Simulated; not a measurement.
# Cs3Bi2: one candidate structure, part 2 of 3

Aim: relax Cs3Bi2 from this start, structure reported for this formula (C2/c, No. 15), and see where it ends.

DFT PBE, scalar-relativistic, plane waves, PAW. The steps go on from the part before.

## 3. Relaxing cell and atoms

File input.yaml:

```yaml
crystal:
  lattice:
    - [5.039, -5.16035, 0.0]
    - [5.039, 5.16035, 0.0]
    - [-2.66162, 0.0, 9.78963]
  atoms:
    - { symbol: Cs, position: [0.66429, 0.75921, 0.98516] }
    - { symbol: Cs, position: [0.24079, 0.33571, 0.51484] }
    - { symbol: Cs, position: [0.33571, 0.24079, 0.01484] }
    - { symbol: Cs, position: [0.75921, 0.66429, 0.48516] }
    - { symbol: Cs, position: [0.83937, 0.16063, 0.75] }
    - { symbol: Cs, position: [0.16063, 0.83937, 0.25] }
    - { symbol: Bi, position: [0.31344, 0.8777, 0.6604] }
    - { symbol: Bi, position: [0.1223, 0.68656, 0.8396] }
    - { symbol: Bi, position: [0.68656, 0.1223, 0.3396] }
    - { symbol: Bi, position: [0.8777, 0.31344, 0.1604] }
basis:
  ecutwfc: 420
kpoints:
  mp_grid: { grid: [6, 6, 4] }
hamiltonian:
  xc: pbe
scf:
  occupations: { method: gaussian, width: 0.1 }
output:
  forces: true
  stress: true
  eigenvalues: true
relax:
  adjacent_minimum: "off"
  f_tol: 0.01
  max_steps: 80
  cell: { stress_tol: 0.05 }
```

Started as:

```sh
> dft run input.yaml --threads 1 --pin off --max-ram 2560MiB --backend cpu --events-out ev --progress --plain --runs-dir out
```

The log of the run:

```text
Warning: RAYON_NUM_THREADS=1 ignored (pool sized by the plan → 1); use --threads N
Engine: dft, x86_64-unknown-linux-gnu
Pseudopotentials: kind: paw
Pseudopotential: Cs, paw, valence charge 9, recommended cutoff 420 eV (normal), Cs.paw
Pseudopotential: Bi, paw, valence charge 15, recommended cutoff 420 eV (normal), Bi.paw
Functional definition: PBE
  parameter kappa = 0.804
  parameter beta = 0.06672455060314922
  exchange = pbe_x(kappa = kappa, mu = beta*pi^2/3)
  correlation = pbe_c(beta = beta)
Crystal: 10 atoms, lattice volume = 509.120 Å³
Basis set: ecut = 420 eV, 9899 PW (Γ), exchange–correlation on 100×100×144 points (8 copies of the dense FFT grid, shifted against one another)
Bands: 69, of which v1, the nominal top of the filled ones, is band 57 counted from 1 (56 counted from 0)
Symmetry: 4 space group operations
Space group: C2/c (ITA 15), of the structure as read, at distance tolerance 8.0e-5 Å
k-points: 47 of 144
Non-local potential: Cs, projectors of the file, l = 0: 3, l = 1: 2, l = 2: 2, l = 3: 2
Non-local potential: Bi, projectors of the file, l = 0: 2, l = 1: 2, l = 2: 2, l = 3: 2
PAW form: soft (Blöchl's): semilocal exchange-correlation on the pseudo side does not see the compensation charge
PAW one-centre angular grid: Cs, 194 points (default); XC on 64 Gauss nodes
PAW one-centre angular grid: Bi, 590 points (default); XC on 64 Gauss nodes
Initial density: superposition of atomic densities (neutral atoms: chi_scale 0, normalization atom), corrected by the library's trained network
Initial wavefunctions: pseudopotential atomic-orbital guess
Functional: x = pbe(κ = 0.804, μ = 0.2195149727645171), c = pbe(β = 0.06672455060314922)
SCF iter   1: F=—  HF=-83614.345757 eV  |F-HF|=—  |Δ(HF+E_count)|=         —  Δρ=1.46e-3  dr2=2.70e-2  ethr=1.77e-3  ⟨swp⟩=11.1  Hψ=16808  notcnv=0
preconditioner: auto → LDOS  [metal: Δε(μ)=0.002 eV  Ē_g=9.303 eV  σ=0.100 eV  W_gap=0.01  n_scr=92 (ndim 8)  ℏωp=13.0 eV  f_vac=0.042  D(μ)=17.16/eV (n_scr^D=126)  β→1.0]
SCF iter   2: F=—  HF=-83614.349426 eV  |F-HF|=—  |Δ(HF+E_count)|=   3.67e-3  Δρ=1.02e-3  dr2=1.13e-2  ethr=2.37e-5  ⟨swp⟩=2.4  Hψ=6240  notcnv=0  defer=1
SCF iter   3: F=—  HF=-83614.347214 eV  |F-HF|=—  |Δ(HF+E_count)|=   2.21e-3  Δρ=4.25e-4  dr2=1.85e-3  ethr=9.90e-6  ⟨swp⟩=2.0  Hψ=5400  notcnv=0  defer=1
SCF iter   4: F=—  HF=-83614.347054 eV  |F-HF|=—  |Δ(HF+E_count)|=   1.59e-4  Δρ=1.87e-4  dr2=3.38e-4  ethr=1.62e-6  ⟨swp⟩=2.0  Hψ=5400  notcnv=0  defer=1
SCF iter   5: F=—  HF=-83614.347069 eV  |F-HF|=—  |Δ(HF+E_count)|=   1.51e-5  Δρ=8.23e-5  dr2=9.17e-5  ethr=2.96e-7  ⟨swp⟩=2.0  Hψ=5399  notcnv=0  defer=1
SCF iter   6: F=—  HF=-83614.347317 eV  |F-HF|=—  |Δ(HF+E_count)|=   2.48e-4  Δρ=3.01e-5  dr2=1.36e-5  ethr=8.04e-8  ⟨swp⟩=2.0  Hψ=5416  notcnv=0  defer=1
SCF iter   7: F=—  HF=-83614.347318 eV  |F-HF|=—  |Δ(HF+E_count)|=   1.29e-6  Δρ=8.61e-6  dr2=8.90e-7  ethr=1.19e-8  ⟨swp⟩=3.0  Hψ=5881  notcnv=0  defer=1
SCF iter   8: F=-83614.347319 eV  HF=-83614.347319 eV  |F-HF|=8.73e-9  |Δ(HF+E_count)|=   2.03e-7  Δρ=2.78e-6  dr2=6.09e-8  ethr=8.77e-11  ⟨swp⟩=12.2  Hψ=22130  notcnv=0
SCF 1 converged in 8 iterations: F = -83614.347319 eV  dr2 = 6.09e-8
relax step   1: F+E_penalty+E_count = -83614.34731860 eV  Δ(F+E_penalty+E_count) = +0.000e0 eV  max|allowed force component| = 3.116e-2 eV/Å  Δτ_max = 0.0000 Å  P = +0.710 GPa  Ω = 509.120 Å³  (8 SCF iters, dr2 threshold 1.00e-7 eV, accepted)
Crystal: 10 atoms, lattice volume = 521.421 Å³
Basis set: ecut = 420 eV, 10159 PW (Γ), exchange–correlation on 100×100×144 points (8 copies of the dense FFT grid, shifted against one another)
Initial density: handed on by an earlier stage of this run
Initial wavefunctions: those handed on with the density
iter 1 solved again at ethr=7.29e-6 eV; its pass at ethr=3.10e-3 eV (dr2=8.31e-3 eV) is discarded
SCF iter   1: F=—  HF=-83614.396428 eV  |F-HF|=—  |Δ(HF+E_count)|=         —  Δρ=8.45e-4  dr2=8.34e-3  ethr=7.29e-6  ⟨swp⟩=2.0  Hψ=18296  notcnv=0
preconditioner: auto → LDOS  [metal: Δε(μ)=0.007 eV  Ē_g=9.280 eV  σ=0.100 eV  W_gap=0.04  n_scr=92 (ndim 8)  ℏωp=12.8 eV  f_vac=0.043  D(μ)=17.32/eV (n_scr^D=126)  β→1.0]
SCF iter   2: F=—  HF=-83614.394810 eV  |F-HF|=—  |Δ(HF+E_count)|=   1.62e-3  Δρ=6.60e-4  dr2=3.29e-3  ethr=7.29e-6  ⟨swp⟩=2.0  Hψ=5682  notcnv=0
SCF iter   3: F=—  HF=-83614.393963 eV  |F-HF|=—  |Δ(HF+E_count)|=   8.47e-4  Δρ=1.49e-4  dr2=2.94e-4  ethr=2.89e-6  ⟨swp⟩=2.0  Hψ=5671  notcnv=0
SCF iter   4: F=—  HF=-83614.394221 eV  |F-HF|=—  |Δ(HF+E_count)|=   2.58e-4  Δρ=6.20e-5  dr2=6.40e-5  ethr=2.58e-7  ⟨swp⟩=2.0  Hψ=5189  notcnv=0
SCF iter   5: F=—  HF=-83614.394222 eV  |F-HF|=—  |Δ(HF+E_count)|=   1.10e-6  Δρ=2.84e-5  dr2=5.93e-6  ethr=5.61e-8  ⟨swp⟩=3.0  Hψ=7167  notcnv=0
SCF iter   6: F=-83614.394222 eV  HF=-83614.394222 eV  |F-HF|=1.19e-8  |Δ(HF+E_count)|=   3.55e-8  Δρ=8.26e-6  dr2=7.42e-7  ethr=8.77e-10  ⟨swp⟩=9.5  Hψ=18159  notcnv=0
SCF 2 converged in 6 iterations: F = -83614.394222 eV  dr2 = 7.42e-7
relax step   2: F+E_penalty+E_count = -83614.39422162 eV  Δ(F+E_penalty+E_count) = -4.690e-2 eV  max|allowed force component| = 2.152e-2 eV/Å  Δτ_max = 0.0165 Å  P = +0.424 GPa  Ω = 521.421 Å³  energy of the carried Pulay correction = -5.835e-4 eV  (6 SCF iters, dr2 threshold 1.00e-6 eV, accepted)
Crystal: 10 atoms, lattice volume = 540.764 Å³
Basis set: ecut = 420 eV, 10585 PW (Γ), exchange–correlation on 100×100×144 points (8 copies of the dense FFT grid, shifted against one another)
iter 1 solved again at ethr=2.38e-5 eV; its pass at ethr=3.10e-3 eV (dr2=2.72e-2 eV) is discarded
SCF iter   1: F=—  HF=-83614.432686 eV  |F-HF|=—  |Δ(HF+E_count)|=         —  Δρ=1.50e-3  dr2=2.75e-2  ethr=2.38e-5  ⟨swp⟩=2.0  Hψ=18652  notcnv=0
preconditioner: auto → LDOS  [metal: Δε(μ)=0.005 eV  Ē_g=9.254 eV  σ=0.100 eV  W_gap=0.03  n_scr=92 (ndim 8)  ℏωp=12.6 eV  f_vac=0.046  D(μ)=17.42/eV (n_scr^D=126)  β→1.0]
SCF iter   2: F=—  HF=-83614.427730 eV  |F-HF|=—  |Δ(HF+E_count)|=   4.96e-3  Δρ=1.21e-3  dr2=1.18e-2  ethr=2.38e-5  ⟨swp⟩=2.0  Hψ=5679  notcnv=0
SCF iter   3: F=—  HF=-83614.424641 eV  |F-HF|=—  |Δ(HF+E_count)|=   3.09e-3  Δρ=2.36e-4  dr2=7.95e-4  ethr=1.04e-5  ⟨swp⟩=2.0  Hψ=5670  notcnv=0
SCF iter   4: F=—  HF=-83614.424590 eV  |F-HF|=—  |Δ(HF+E_count)|=   5.07e-5  Δρ=9.89e-5  dr2=1.66e-4  ethr=6.98e-7  ⟨swp⟩=3.0  Hψ=5835  notcnv=0
SCF iter   5: F=—  HF=-83614.424881 eV  |F-HF|=—  |Δ(HF+E_count)|=   2.91e-4  Δρ=4.48e-5  dr2=1.88e-5  ethr=1.46e-7  ⟨swp⟩=2.0  Hψ=4788  notcnv=0
SCF iter   6: F=—  HF=-83614.424881 eV  |F-HF|=—  |Δ(HF+E_count)|=   4.49e-7  Δρ=1.28e-5  dr2=1.68e-6  ethr=1.65e-8  ⟨swp⟩=2.0  Hψ=5683  notcnv=0
SCF iter   7: F=-83614.424882 eV  HF=-83614.424882 eV  |F-HF|=1.86e-7  |Δ(HF+E_count)|=   9.36e-7  Δρ=5.77e-6  dr2=4.00e-7  ethr=4.82e-10  ⟨swp⟩=10.5  Hψ=17758  notcnv=0
SCF 3 converged in 7 iterations: F = -83614.424882 eV  dr2 = 4.00e-7
relax step   3: F+E_penalty+E_count = -83614.42488221 eV  Δ(F+E_penalty+E_count) = -3.066e-2 eV  max|allowed force component| = 7.822e-3 eV/Å  Δτ_max = 0.0307 Å  P = +0.044 GPa  Ω = 540.764 Å³  energy of the carried Pulay correction = -1.473e-3 eV  (7 SCF iters, dr2 threshold 5.49e-7 eV, accepted)
[... 13 lines left out ...]
relax step   4: F+E_penalty+E_count = -83614.42630964 eV  Δ(F+E_penalty+E_count) = -1.427e-3 eV  max|allowed force component| = 1.498e-2 eV/Å  Δτ_max = 0.0318 Å  P = -0.005 GPa  Ω = 544.139 Å³  energy of the carried Pulay correction = -1.625e-3 eV  (8 SCF iters, dr2 threshold 1.12e-8 eV, accepted)
[... 12 lines left out ...]
relax step   5: F+E_penalty+E_count = -83614.42694238 eV  Δ(F+E_penalty+E_count) = -6.327e-4 eV  max|allowed force component| = 4.126e-3 eV/Å  Δτ_max = 0.0173 Å  P = +0.008 GPa  Ω = 543.990 Å³  energy of the carried Pulay correction = -1.618e-3 eV  (7 SCF iters, dr2 threshold 1.40e-8 eV, accepted)
Initial wavefunctions: pseudopotential atomic-orbital guess (no wavefunctions were taken with the density)
iter 1 solved again at ethr=4.46e-7 eV; its pass at ethr=3.10e-3 eV (dr2=5.09e-4 eV) is discarded
SCF iter   1: F=—  HF=-83614.416594 eV  |F-HF|=—  |Δ(HF+E_count)|=         —  Δρ=2.20e-4  dr2=1.79e-5  ethr=4.46e-7  ⟨swp⟩=3.9  Hψ=25698  notcnv=0
preconditioner: auto → LDOS  [metal: Δε(μ)=0.004 eV  Ē_g=9.240 eV  σ=0.100 eV  W_gap=0.02  n_scr=92 (ndim 8)  ℏωp=12.5 eV  f_vac=0.045  D(μ)=16.99/eV (n_scr^D=126)  β→1.0]
SCF iter   2: F=—  HF=-83614.428643 eV  |F-HF|=—  |Δ(HF+E_count)|=   1.20e-2  Δρ=1.57e-5  dr2=5.43e-6  ethr=1.57e-8  ⟨swp⟩=3.0  Hψ=5109  notcnv=0
SCF iter   3: F=—  HF=-83614.428345 eV  |F-HF|=—  |Δ(HF+E_count)|=   2.98e-4  Δρ=9.50e-6  dr2=8.80e-7  ethr=4.76e-9  ⟨swp⟩=2.0  Hψ=4498  notcnv=0
SCF iter   4: F=—  HF=-83614.428357 eV  |F-HF|=—  |Δ(HF+E_count)|=   1.13e-5  Δρ=4.68e-6  dr2=4.91e-7  ethr=7.72e-10  ⟨swp⟩=2.9  Hψ=5931  notcnv=0
SCF iter   5: F=—  HF=-83614.428357 eV  |F-HF|=—  |Δ(HF+E_count)|=   5.57e-7  Δρ=2.41e-6  dr2=7.83e-8  ethr=4.30e-10  ⟨swp⟩=2.0  Hψ=5675  notcnv=0
SCF iter   6: F=—  HF=-83614.428357 eV  |F-HF|=—  |Δ(HF+E_count)|=   3.06e-9  Δρ=1.06e-6  dr2=1.84e-8  ethr=6.87e-11  ⟨swp⟩=2.0  Hψ=5672  notcnv=0
SCF iter   7: F=—  HF=-83614.428357 eV  |F-HF|=—  |Δ(HF+E_count)|=   6.87e-9  Δρ=3.93e-7  dr2=2.02e-9  ethr=1.62e-11  ⟨swp⟩=3.0  Hψ=6203  notcnv=0
SCF iter   8: F=—  HF=-83614.428357 eV  |F-HF|=—  |Δ(HF+E_count)|=   3.61e-9  Δρ=9.86e-8  dr2=1.11e-10  ethr=1.77e-12  ⟨swp⟩=2.0  Hψ=4601  notcnv=0
SCF iter   9: F=-83614.428357 eV  HF=-83614.428357 eV  |F-HF|=1.46e-11  |Δ(HF+E_count)|=  2.18e-10  Δρ=4.11e-8  dr2=1.32e-11  ethr=1.00e-12  ⟨swp⟩=8.2  Hψ=15034  notcnv=0
SCF 6 converged in 9 iterations: F = -83614.428357 eV  dr2 = 1.32e-11
relax step   6: F+E_penalty+E_count = -83614.42835732 eV  Δ(F+E_penalty+E_count) = -1.415e-3 eV  max|allowed force component| = 4.123e-3 eV/Å  Δτ_max = 0.0000 Å  P = +0.006 GPa  Ω = 543.990 Å³  stress off target by 1.58e-2 GPa  SCF on the basis re-selected at this cell (its energy is not comparable with the rows above)  (9 SCF iters)
basis re-selected at this cell: Δ(F+E_penalty+E_count) = -1.415e-3 eV, ΔP = -0.002 GPa vs the last step (what re-selecting the basis moved, of the pressure what is left beyond the Pulay correction that the steps carried, after the strain that the cell walked since its last selection, with what the two solves' SCF thresholds leave and, on support functions, any second-order correction that the steps lacked; it is no measure of the basis error at this ecutwfc). This SCF's stress stands 1.58e-2 GPa from its target on what of the cell is left free (relax.cell.stress_tol is 5.00e-2 GPa) and its largest allowed force component is 4.12e-3 eV/Å (relax.f_tol is 1.00e-2 eV/Å): within both
SCF converged after 9 iterations
Free energy (F): -83614.428357 eV
Harris-Foulkes:  -83614.428357 eV  (|F-HF|=1.46e-11)
Internal energy: -83614.343448 eV  (E = F + TS)
E sigma→0 (E₀):  -83614.385903 eV
Entropy (-TS):   -0.084909 eV (-8.491 meV/atom)
Fermi energy:    5.448020 eV
--- Per-component energies (eV) ---
  E_band       = -960.121061
  E_kinetic    = 2065.866343
  E_local      = -9840.263353  (includes V_loc(G=0)·N_el)
  E_nonlocal   = 2414.254709
  E_hartree    = 3501.590701
  E_xc         = -1647.186885
  E_vxc        = -1331.454643  (∫ρ·V_xc dr)
  E_paw        = -73055.738759  (= ΣΔE_a)
  E_vpaw       = -1271.703859  (= ΣTr[D̂ρ^β])
  E_aug_tail   = -0.001757  (compensation charges beyond the density's cutoff)
  E_ewald      = -7052.864447
  E_smearing   = -0.084909  (= −TS)
  E_closure    = 0.000000  (closes the sum)
  Σ components = -83614.428357   (vs F -83614.428357, Δ=0.00e0)
--- Forces (eV/Å), atoms counted from 1 ---
  atom   1  Cs     0.00353526    -0.00348856     0.00412251
  atom   2  Cs    -0.00353526    -0.00348856    -0.00412251
  atom   3  Cs    -0.00353526     0.00348856    -0.00412251
  atom   4  Cs     0.00353526     0.00348856     0.00412251
  atom   5  Cs     0.00000000     0.00063547     0.00000000
  atom   6  Cs    -0.00000000    -0.00063547    -0.00000000
  atom   7  Bi     0.00376482     0.00332910    -0.00143502
  atom   8  Bi    -0.00376482     0.00332910     0.00143502
  atom   9  Bi    -0.00376482    -0.00332910     0.00143502
  atom  10  Bi     0.00376482    -0.00332910    -0.00143502
  max |Σ_I F_I| component: 8.67e-19 eV/Å
--- Stress (GPa, compression-positive) ---
       -0.002933      -0.000000       0.001320
       -0.000000       0.015838       0.000000
        0.001320       0.000000       0.004632
  P = ⅓ Tr σ = 0.0058 GPa (0.058 kbar)
--- Band table (eV; the first three rows and the last of 47) ---
  k-point 0: bands = ["-17.2729", "-17.2651", "-17.0982", "-17.0942", "-17.0720", "-17.0688", "-16.6240", "-16.6233", "-16.4660", "-16.4651", "-16.4644", "-16.4642", "-16.3571", "-16.3569", "-16.3555", "-16.3552", "-16.3192", "-16.3179", "-16.3167", "-16.3163", "-16.3060", "-16.3054", "-16.3052", "-16.3051", "-16.3044", "-16.3041", "-5.2060", "-5.0787", "-4.4660", "-4.2771", "-4.2727", "-4.2659", "-4.1847", "-4.1348", "-4.0992", "-4.0812", "-3.9385", "-3.9300", "-3.9128", "-3.8602", "-3.8239", "-3.8232", "-3.8026", "-3.7935", "-3.7930", "-3.7763", "-3.4373", "-3.3240", "3.3921", "3.8140", "4.1032", "4.3115", "4.3161", "4.3284", "5.0343", "5.1238", "5.2260", "5.3871", "6.2823", "6.5274", "7.6192", "7.6595", "8.2122", "8.2254", "8.3237", "8.4100", "8.4379", "8.4947", "8.5689"]
  k-point 1: bands = ["-17.2717", "-17.2662", "-17.0977", "-17.0949", "-17.0715", "-17.0692", "-16.6239", "-16.6234", "-16.4658", "-16.4648", "-16.4647", "-16.4641", "-16.3571", "-16.3569", "-16.3555", "-16.3553", "-16.3190", "-16.3181", "-16.3167", "-16.3164", "-16.3059", "-16.3054", "-16.3051", "-16.3051", "-16.3043", "-16.3041", "-5.1950", "-5.1065", "-4.4332", "-4.2971", "-4.2631", "-4.2505", "-4.1784", "-4.1530", "-4.0932", "-4.0849", "-3.9600", "-3.9476", "-3.8778", "-3.8591", "-3.8316", "-3.8271", "-3.8060", "-3.7928", "-3.7711", "-3.7421", "-3.4509", "-3.3677", "3.4519", "3.7690", "4.0578", "4.2174", "4.3310", "4.3315", "5.1334", "5.1720", "5.2851", "5.3921", "6.5169", "6.5912", "7.3642", "7.5793", "8.1284", "8.1304", "8.2228", "8.3112", "8.3744", "8.4661", "8.7576"]
  k-point 2: bands = ["-17.2689", "-17.2689", "-17.0964", "-17.0964", "-17.0703", "-17.0703", "-16.6237", "-16.6237", "-16.4653", "-16.4653", "-16.4643", "-16.4643", "-16.3570", "-16.3570", "-16.3555", "-16.3555", "-16.3185", "-16.3185", "-16.3165", "-16.3165", "-16.3056", "-16.3056", "-16.3051", "-16.3051", "-16.3042", "-16.3042", "-5.1588", "-5.1588", "-4.3608", "-4.3608", "-4.2414", "-4.2414", "-4.1743", "-4.1743", "-4.0848", "-4.0848", "-3.9659", "-3.9659", "-3.8623", "-3.8623", "-3.8330", "-3.8330", "-3.7979", "-3.7979", "-3.7266", "-3.7266", "-3.4420", "-3.4420", "3.6075", "3.6075", "4.0907", "4.0907", "4.3353", "4.3353", "5.2279", "5.2279", "5.3700", "5.3700", "6.7807", "6.7807", "7.2160", "7.2160", "8.0812", "8.0812", "8.1367", "8.1367", "8.3841", "8.3841", "8.7972"]
  k-point 46: bands = ["-17.2669", "-17.2669", "-17.0872", "-17.0872", "-17.0804", "-17.0804", "-16.6233", "-16.6233", "-16.4666", "-16.4666", "-16.4645", "-16.4645", "-16.3571", "-16.3571", "-16.3555", "-16.3555", "-16.3187", "-16.3187", "-16.3162", "-16.3162", "-16.3056", "-16.3056", "-16.3052", "-16.3052", "-16.3041", "-16.3041", "-5.2867", "-5.2867", "-4.4162", "-4.4162", "-4.2348", "-4.2348", "-4.1509", "-4.1509", "-4.0490", "-4.0490", "-3.9102", "-3.9102", "-3.8769", "-3.8769", "-3.8460", "-3.8460", "-3.8295", "-3.8295", "-3.6908", "-3.6908", "-3.2532", "-3.2532", "3.5476", "3.5476", "3.9594", "3.9594", "4.2600", "4.2600", "5.3282", "5.3282", "5.4248", "5.4248", "6.7631", "6.7631", "7.2933", "7.2933", "8.1491", "8.1491", "8.2661", "8.2661", "8.4028", "8.4028", "8.6552"]
--- Relaxed structure (5 steps of the walk, 5 accepted, 1 SCFs on fresh bases) ---
  F+E_penalty+E_count = -83614.42835732 eV   max|allowed force component| = 4.123e-3 eV/Å   (the final SCF, on the basis selected at the relaxed cell)
  cell:  # Å, volume = 543.9899 Å³
    - [5.144771169150517, -5.319898373939928, -0.011263392936026188]
    - [5.144771169150517, 5.319898373939928, -0.011263392936026188]
    - [-2.739370964203753, 2.848124567644999e-32, 9.943824015594194]
  atoms:
    - { symbol: Cs, position: [0.6585466061673644, 0.7549263065230922, 0.9784870184196538] }
    - { symbol: Cs, position: [0.24507369347690794, 0.3414533938326359, 0.5215129815803463] }
    - { symbol: Cs, position: [0.34145339383263595, 0.24507369347690802, 0.021512981580346396] }
    - { symbol: Cs, position: [0.7549263065230923, 0.6585466061673643, 0.4784870184196536] }
    - { symbol: Cs, position: [0.8436990260474182, 0.1563009739525818, 0.75] }
    - { symbol: Cs, position: [0.15630097395258186, 0.8436990260474182, 0.25] }
    - { symbol: Bi, position: [0.30558298989803623, 0.8822531359410071, 0.6617543039416172] }
    - { symbol: Bi, position: [0.1177468640589931, 0.6944170101019639, 0.838245696058383] }
    - { symbol: Bi, position: [0.6944170101019639, 0.11774686405899316, 0.33824569605838295] }
    - { symbol: Bi, position: [0.8822531359410071, 0.30558298989803623, 0.1617543039416171] }
```

It took 7.6 min on 1 thread of Intel Xeon Platinum 8488C (Sapphire Rapids), shared host; peak memory 1.5 GiB.

Step by step:

```csv
step,energy from step 1 (eV/cell),largest force component (eV/Å),pressure (GPa),volume (Å³)
1,0.0000,0.0312,0.71,509.12
2,-0.0469,0.0215,0.42,521.42
3,-0.0776,0.0078,0.04,540.76
4,-0.0790,0.0150,0.00,544.14
5,-0.0796,0.0041,0.01,543.99
6,-0.0810,0.0041,0.01,543.99
```

Step 1 is the start. Step 6 repeats the geometry before it on a plane-wave basis chosen anew for that cell, so its energy need not be comparable with the rows above.

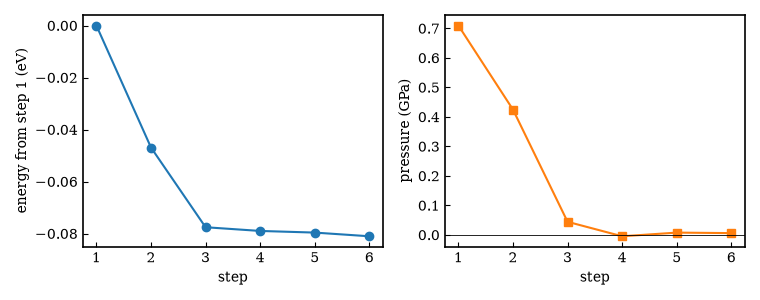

Energy and pressure along the relaxation.

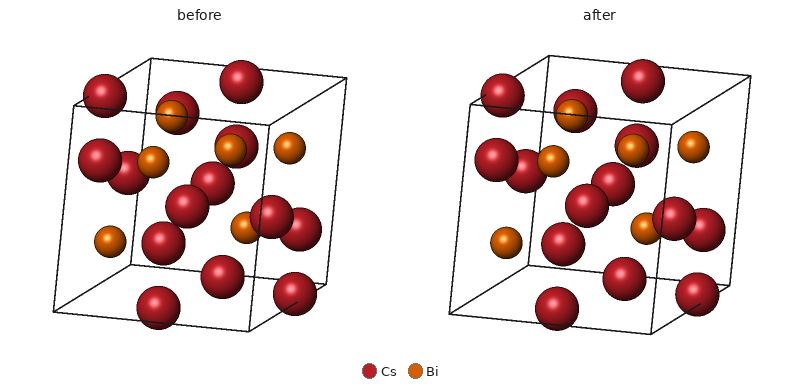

The structure before (left) and after (right) the relaxation, drawn at the same scale.

Lengths and angles in the start's conventional setting:

|  | before | after | change |
| --- | --- | --- | --- |
| a (Å) | 10.078 | 10.290 | +2.1 % |
| b (Å) | 10.321 | 10.640 | +3.1 % |
| c (Å) | 10.145 | 10.314 | +1.7 % |
| β (°) | 105.21 | 105.53 | +0.3 % |
| volume (Å³/atom) | 50.91 | 54.40 | +6.8 % |
| shortest distance (Å) | 2.975 | 2.989 | +0.4 % |
| space group (0.01 Å) | C2/c | C2/c | same |

Forces and stress were held to the start's 4 operations: a distortion of lower symmetry was not tested.

[end of part 2 of 3]
